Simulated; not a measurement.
**SiPbS3: a trial structure relaxed**

Where does this trial cell of SiPbS3 go when cell and atoms are let free?

Program: an electronic-structure code. Level of theory: DFT PBE, scalar-relativistic, plane waves, PAW. These are calculated values, not measurements.

### 1 The starting structure

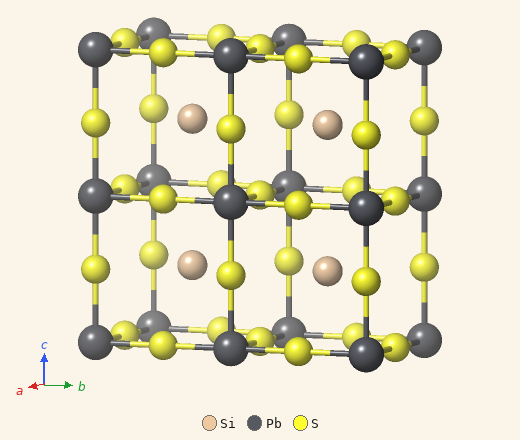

The starting structure, seen slightly off an axis (silicon light orange, lead dark grey, sulfur yellow). 1×2×2 cells are drawn. Atoms on the faces are drawn again on the opposite ones.

As a file:

```cif
data_structure
_symmetry_space_group_name_H-M 'Pm-3m'
_symmetry_Int_Tables_number 221
_cell_length_a 4.9772
_cell_length_b 4.9772
_cell_length_c 4.9772
_cell_angle_alpha 90.000
_cell_angle_beta 90.000
_cell_angle_gamma 90.000
_cell_volume 123.29
loop_
_atom_site_label
_atom_site_type_symbol
_atom_site_symmetry_multiplicity
_atom_site_Wyckoff_symbol
_atom_site_fract_x
_atom_site_fract_y
_atom_site_fract_z
_atom_site_occupancy
Si1 Si 1 b 0.50000 0.50000 0.50000 1
Pb1 Pb 1 a 0.00000 0.00000 0.00000 1
S1 S 3 d 0.50000 0.00000 0.00000 1
```

The cell is invented: species swapped into a database cell of Tb3GaC (Pm-3m, No. 221), with S on the Tb sites, Si on the Ga sites and Pb on the C sites. Its size is a rough estimate.

### 2 Probe: one point on a coarse mesh

Input file input.yaml:

```yaml
crystal:
  lattice:
    - [4.97716173, 0.0, 0.0]
    - [0.0, 4.97716173, 0.0]
    - [0.0, 0.0, 4.97716173]
  atoms:
    - { symbol: Si, position: [0.5, 0.5, 0.5] }
    - { symbol: Pb, position: [0.0, 0.0, 0.0] }
    - { symbol: S, position: [0.5, 0.0, 0.0] }
    - { symbol: S, position: [0.0, 0.5, 0.0] }
    - { symbol: S, position: [0.0, 0.0, 0.5] }
basis:
  ecutwfc: 420
kpoints:
  mp_grid: { grid: [4, 4, 4] }
hamiltonian:
  xc: pbe
scf:
  occupations: { method: gaussian, width: 0.1 }
  lower_state_search: "off"
output:
  forces: true
  stress: true
  eigenvalues: true
```

Launch:

```
dft run input.yaml --threads 1 --pin off --max-ram 2560MiB --backend cpu --events-out ev --progress --plain --runs-dir out
```

What it wrote, shortened:

```text
Warning: RAYON_NUM_THREADS=1 ignored (pool sized by the plan → 1); use --threads N
[...]
Pseudopotentials: kind: paw
Pseudopotential: Si, paw, valence charge 4, recommended cutoff 420 eV (normal), Si.paw
Pseudopotential: Pb, paw, valence charge 14, recommended cutoff 420 eV (normal), Pb.paw
Pseudopotential: S, paw, valence charge 6, recommended cutoff 420 eV (normal), S.paw
Functional definition: PBE
[...]
Crystal: 5 atoms, lattice volume = 123.295 Å³
Basis set: ecut = 420 eV, 2469 PW (Γ), exchange–correlation on 72×72×72 points (8 copies of the dense FFT grid, shifted against one another)
Bands: 23, of which v1, the nominal top of the filled ones, is band 18 counted from 1 (17 counted from 0)
Symmetry: 48 space group operations
Space group: Pm-3m (ITA 221), of the structure as read, at distance tolerance 5.0e-5 Å
k-points: 10 of 64
[...]
SCF iter   1: F=—  HF=-15243.829861 eV  |F-HF|=—  |Δ(HF+E_count)|=         —  Δρ=2.93e-3  dr2=1.20e-2  ethr=1.77e-3  ⟨swp⟩=7.6  Hψ=1260  notcnv=0
[...]
SCF iter   6: F=-15243.829981 eV  HF=-15243.829981 eV  |F-HF|=2.14e-8  |Δ(HF+E_count)|=   3.79e-7  Δρ=4.27e-6  dr2=2.88e-8  ethr=2.78e-10  ⟨swp⟩=9.0  Hψ=1217  notcnv=0
[...]
SCF converged after 6 iterations
Free energy (F): -15243.829981 eV
[...]
E sigma→0 (E₀):  -15243.825441 eV
Entropy (-TS):   -0.009078 eV (-1.816 meV/atom)
Fermi energy:    5.515129 eV
[...]
--- Forces (eV/Å), atoms counted from 1 ---
  atom   1  Si     0.00000000     0.00000000    -0.00000000
  atom   2  Pb    -0.00000000    -0.00000000     0.00000000
  atom   3  S      0.00000000    -0.00000000     0.00000000
  atom   4  S      0.00000000     0.00000000    -0.00000000
  atom   5  S      0.00000000     0.00000000     0.00000000
[...]
--- Stress (GPa, compression-positive) ---
        5.123408       0.000000       0.000000
        0.000000       5.123408       0.000000
        0.000000       0.000000       5.123408
  P = ⅓ Tr σ = 5.1234 GPa (51.234 kbar)
--- Band table (eV; the first three rows and the last of 10) ---
  k-point 0: bands = ["-11.5953", "-11.5953", "-11.0545", "-11.0545", "-11.0545", "-8.5400", "-5.0100", "-5.0100", "-1.1513", "0.4498", "0.4498", "0.4498", "1.6533", "4.2069", "4.2069", "4.2069", "4.6425", "4.6425", "4.6425", "7.6374", "7.6374", "7.6374", "10.9762"]
[...]
```

Wall time 2.9 s (1 thread of Intel Xeon, shared host); peak memory 0.38 GiB.

From the probe: pressure 5.1 GPa, largest force 0.00 eV/Å, gap on this mesh none (metal). A guess like this is first relaxed loosely on the coarse mesh.

### 3 Coarse relaxation

input.yaml, as its differences from that of step 2:

```diff
@@ -24 +24,6 @@
   eigenvalues: true
+relax:
+  adjacent_minimum: "off"
+  f_tol: 0.04
+  max_steps: 70
+  cell: { stress_tol: 0.4 }
```

Launch:

```
dft run input.yaml --threads 1 --pin off --max-ram 2560MiB --backend cpu --events-out ev --progress --plain --runs-dir out
```

What it wrote, shortened:

```text
Warning: RAYON_NUM_THREADS=1 ignored (pool sized by the plan → 1); use --threads N
[...]
[... 5 set-up lines as earlier in the session ...]
[...]
Crystal: 5 atoms, lattice volume = 123.295 Å³
Basis set: ecut = 420 eV, 2469 PW (Γ), exchange–correlation on 72×72×72 points (8 copies of the dense FFT grid, shifted against one another)
Bands: 23, of which v1, the nominal top of the filled ones, is band 18 counted from 1 (17 counted from 0)
[... 2 set-up lines as earlier in the session ...]
k-points: 10 of 64
[...]
  P = ⅓ Tr σ = 0.2277 GPa (2.277 kbar)
--- Band table (eV; the first three rows and the last of 10) ---
[... band rows left out ...]
[...]
--- Relaxed structure (2 steps of the walk, 2 accepted, 1 SCFs on fresh bases) ---
  F+E_penalty+E_count = -15244.00208056 eV   max|allowed force component| = 2.827e-30 eV/Å   (the final SCF, on the basis selected at the relaxed cell)
  cell:  # Å, volume = 134.4391 Å³
    - [5.12281370838444, 5.456801509097168e-34, 1.5407439555097887e-33]
    - [5.456801509097168e-34, 5.12281370838444, 0.0]
    - [1.5407439555097887e-33, 0.0, 5.12281370838444]
  atoms:
    - { symbol: Si, position: [0.49999999999999994, 0.49999999999999994, 0.49999999999999994] }
    - { symbol: Pb, position: [-5.1593794451929824e-36, -1.8138443362006584e-37, -1.0479989498048246e-36] }
    - { symbol: S, position: [0.49999999999999994, -9.875374719314733e-37, -2.4184591149345475e-37] }
    - { symbol: S, position: [1.2898448612982436e-36, 0.49999999999999994, -2.41845911493421e-37] }
    - { symbol: S, position: [1.2898448612982329e-36, -8.867683421425438e-37, 0.49999999999999994] }
```

Wall time 8.6 s (1 thread of Intel Xeon, shared host); peak memory 0.41 GiB.

Step by step:

| step | E - E(step 1) (eV/cell) | largest force component (eV/Å) | pressure (GPa) | volume (Å³) |
| --- | --- | --- | --- | --- |
| 1 | 0.0000 | 0.0000 | 5.12 | 123.29 |
| 2 | -0.1714 | 0.0000 | 0.22 | 134.44 |
| 3 | -0.1721 | 0.0000 | 0.23 | 134.44 |

Step 1 is the start. Step 3 repeats the geometry before it on a plane-wave basis chosen anew for that cell, so its energy need not be comparable with the rows above.

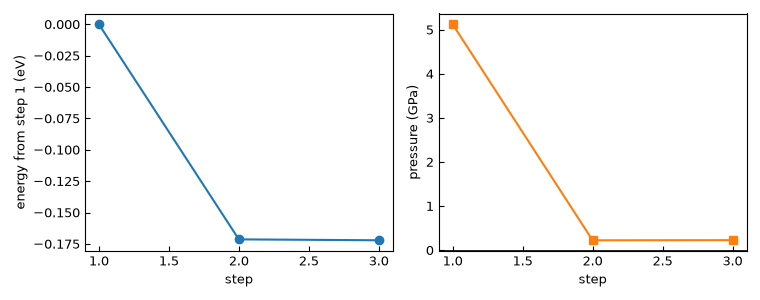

Energy and pressure along the relaxation.

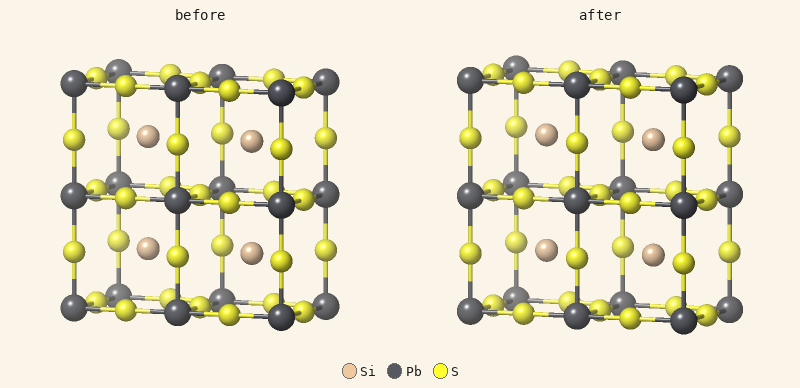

Before and after, at one scale.

|  | before | after | change |
| --- | --- | --- | --- |
| a (Å) | 4.977 | 5.123 | +2.9 % |
| b (Å) | 4.977 | 5.123 | +2.9 % |
| c (Å) | 4.977 | 5.123 | +2.9 % |
| volume (Å³/atom) | 24.66 | 26.89 | +9.0 % |
| shortest distance (Å) | 2.489 | 2.561 | +2.9 % |
| space group (0.01 Å) | Pm-3m | Pm-3m | same |

The run keeps the 48 symmetry operations of the start, so it could not have lowered the symmetry.

### 4 Relaxation on the finer mesh

The end of the coarse run is made exact in the group found at a tolerance of 0.06 Å and reduced to its primitive cell.

Input file input.yaml:

```yaml
crystal:
  lattice:
    - [5.1228137084, 0.0, 0.0]
    - [0.0, 5.1228137084, 0.0]
    - [0.0, 0.0, 5.1228137084]
  atoms:
    - { symbol: Si, position: [0.5, 0.5, 0.5] }
    - { symbol: Pb, position: [0.0, 0.0, 0.0] }
    - { symbol: S, position: [0.5, 0.0, 0.0] }
    - { symbol: S, position: [0.0, 0.5, 0.0] }
    - { symbol: S, position: [0.0, 0.0, 0.5] }
basis:
  ecutwfc: 420
kpoints:
  mp_grid: { grid: [8, 8, 8] }
hamiltonian:
  xc: pbe
scf:
  occupations: { method: gaussian, width: 0.1 }
output:
  forces: true
  stress: true
  eigenvalues: true
relax:
  adjacent_minimum: "off"
  f_tol: 0.01
  max_steps: 80
  cell: { stress_tol: 0.05 }
```

Launch:

```
dft run input.yaml --threads 1 --pin off --max-ram 2560MiB --backend cpu --events-out ev --progress --plain --runs-dir out
```

What it wrote, shortened:

```text
Warning: RAYON_NUM_THREADS=1 ignored (pool sized by the plan → 1); use --threads N
[...]
[... 5 set-up lines as earlier in the session ...]
[...]
Crystal: 5 atoms, lattice volume = 134.439 Å³
Basis set: ecut = 420 eV, 2601 PW (Γ), exchange–correlation on 72×72×72 points (8 copies of the dense FFT grid, shifted against one another)
Bands: 23, of which v1, the nominal top of the filled ones, is band 18 counted from 1 (17 counted from 0)
[... 1 set-up line as earlier in the session ...]
Space group: Pm-3m (ITA 221), of the structure as read, at distance tolerance 5.1e-5 Å
k-points: 35 of 512
[...]
       -0.000000       0.005681       0.000000
        0.000000       0.000000       0.005681
  P = ⅓ Tr σ = 0.0057 GPa (0.057 kbar)
--- Band table (eV; the first three rows and the last of 35) ---
[... band rows left out ...]
[...]
--- Relaxed structure (2 steps of the walk, 2 accepted, 1 SCFs on fresh bases) ---
  F+E_penalty+E_count = -15243.99809592 eV   max|allowed force component| = 6.837e-31 eV/Å   (the final SCF, on the basis selected at the relaxed cell)
  cell:  # Å, volume = 135.4583 Å³
    - [5.135726490717297, 1.6350342757037467e-34, -9.62964972193618e-35]
    - [1.6350342757037467e-34, 5.135726490717297, 0.0]
    - [-9.62964972193618e-35, 0.0, 5.135726490717297]
  atoms:
    - { symbol: Si, position: [0.5, 0.5, 0.5] }
    - { symbol: Pb, position: [-6.65747602258784e-36, -3.181881922560365e-37, 5.923195578920065e-37] }
    - { symbol: S, position: [0.5, -1.2238007394463013e-37, -7.34280443667877e-39] }
    - { symbol: S, position: [-2.5455055380482955e-36, 0.5, -7.342804436677782e-39] }
    - { symbol: S, position: [-2.5455055380482915e-36, -1.2238007394462942e-37, 0.5] }
```

It took 24 s on 1 thread of Intel Xeon, shared host; peak memory 0.46 GiB.

Relaxation path:

| step | E - E(step 1) (eV/cell) | largest force component (eV/Å) | pressure (GPa) | volume (Å³) |
| --- | --- | --- | --- | --- |
| 1 | 0.0000 | 0.0000 | 0.36 | 134.44 |
| 2 | -0.0011 | 0.0000 | 0.01 | 135.46 |
| 3 | -0.0011 | 0.0000 | 0.01 | 135.46 |

Step 1 is the start. Step 3 repeats the geometry before it on a plane-wave basis chosen anew for that cell, so its energy need not be comparable with the rows above.

|  | before | after | change |
| --- | --- | --- | --- |
| a (Å) | 5.123 | 5.136 | +0.3 % |
| b (Å) | 5.123 | 5.136 | +0.3 % |
| c (Å) | 5.123 | 5.136 | +0.3 % |
| volume (Å³/atom) | 26.89 | 27.09 | +0.8 % |
| shortest distance (Å) | 2.561 | 2.568 | +0.3 % |
| space group (0.01 Å) | Pm-3m | Pm-3m | same |

The run keeps the 48 symmetry operations of the start, so it could not have lowered the symmetry.

### 5 Variant: mp_grid.shift [0.5, 0.5, 0.5]

Input file input.yaml:

```yaml
crystal:
  lattice:
    - [5.1357264907, 0.0, 0.0]
    - [0.0, 5.1357264907, 0.0]
    - [0.0, 0.0, 5.1357264907]
  atoms:
    - { symbol: Si, position: [0.5, 0.5, 0.5] }
    - { symbol: Pb, position: [0.0, 0.0, 0.0] }
    - { symbol: S, position: [0.5, 0.0, 0.0] }
    - { symbol: S, position: [0.0, 0.5, 0.0] }
    - { symbol: S, position: [0.0, 0.0, 0.5] }
basis:
  ecutwfc: 420
kpoints:
  mp_grid: { grid: [8, 8, 8], shift: [0.5, 0.5, 0.5] }
hamiltonian:
  xc: pbe
scf:
  occupations: { method: gaussian, width: 0.1 }
output:
  forces: true
  eigenvalues: true
  stress: true
```

Launch:

```
dft run input.yaml --threads 1 --pin off --max-ram 2560MiB --backend cpu --events-out ev --progress --plain --runs-dir out
```

What it wrote, shortened:

```text
Warning: RAYON_NUM_THREADS=1 ignored (pool sized by the plan → 1); use --threads N
[...]
[... 5 set-up lines as earlier in the session ...]
[...]
Crystal: 5 atoms, lattice volume = 135.458 Å³
Basis set: ecut = 420 eV, 2601 PW (Γ), exchange–correlation on 72×72×72 points (8 copies of the dense FFT grid, shifted against one another)
Bands: 23, of which v1, the nominal top of the filled ones, is band 18 counted from 1 (17 counted from 0)
[... 2 set-up lines as earlier in the session ...]
k-points: 20 of 512
[...]
SCF iter   1: F=—  HF=-15243.992409 eV  |F-HF|=—  |Δ(HF+E_count)|=         —  Δρ=2.02e-3  dr2=5.93e-3  ethr=1.77e-3  ⟨swp⟩=8.0  Hψ=2573  notcnv=0
[...]
SCF iter   6: F=-15243.994803 eV  HF=-15243.994803 eV  |F-HF|=6.79e-8  |Δ(HF+E_count)|=   1.66e-6  Δρ=4.26e-6  dr2=3.35e-8  ethr=2.78e-10  ⟨swp⟩=6.5  Hψ=2374  notcnv=0
[...]
SCF converged after 6 iterations
Free energy (F): -15243.994803 eV
[...]
E sigma→0 (E₀):  -15243.987853 eV
Entropy (-TS):   -0.013899 eV (-2.780 meV/atom)
Fermi energy:    4.591909 eV
[...]
--- Forces (eV/Å), atoms counted from 1 ---
  atom   1  Si    -0.00000000     0.00000000    -0.00000000
  atom   2  Pb    -0.00000000    -0.00000000     0.00000000
  atom   3  S     -0.00000000    -0.00000000     0.00000000
  atom   4  S      0.00000000    -0.00000000     0.00000000
  atom   5  S      0.00000000    -0.00000000     0.00000000
[...]
--- Stress (GPa, compression-positive) ---
       -0.241863       0.000000       0.000000
        0.000000      -0.241863       0.000000
        0.000000       0.000000      -0.241863
  P = ⅓ Tr σ = -0.2419 GPa (-2.419 kbar)
--- Band table (eV; the first three rows and the last of 20) ---
[... band rows left out ...]
[...]
```

Run time: 4.7 s. Hardware: 1 thread of Intel Xeon, shared host; peak memory 0.41 GiB.

```csv
run,ending,energy change,pressure (GPa),gap (eV),force (eV/Å),cycles,time
step 4,converged,0,0.0,0.00,0.00,-,24 s
variant,converged,+0.7 meV/atom,-0.2,0.00,0.00,6,4.7 s
```

Changing the k-point mesh moves the energy by +0.7 meV/atom. Sampling errors of the energy have no fixed sign.

### 6 Summary of results

| quantity | value |
| --- | --- |
| symmetry at the end (tolerance 0.05 Å) | space group Pm-3m (No. 221) |
| conventional cell | a = 5.136 Å, b = 5.136 Å, c = 5.136 Å, α = 90.00°, β = 90.00°, γ = 90.00° |
| volume | 27.09 Å³/atom |
| energy over the elements | +0.88 eV/atom |
| gap on the mesh | none (metal) |

In words: The space group Pm-3m (No. 221) is kept, and the volume per atom grows by 9.9 % from the first guess. The formation energy is positive, so the separate elements lie lower. No finished test with a distortion of lower symmetry is shown, so the end may be a saddle point. The runs treat Pb without spin-orbit coupling.
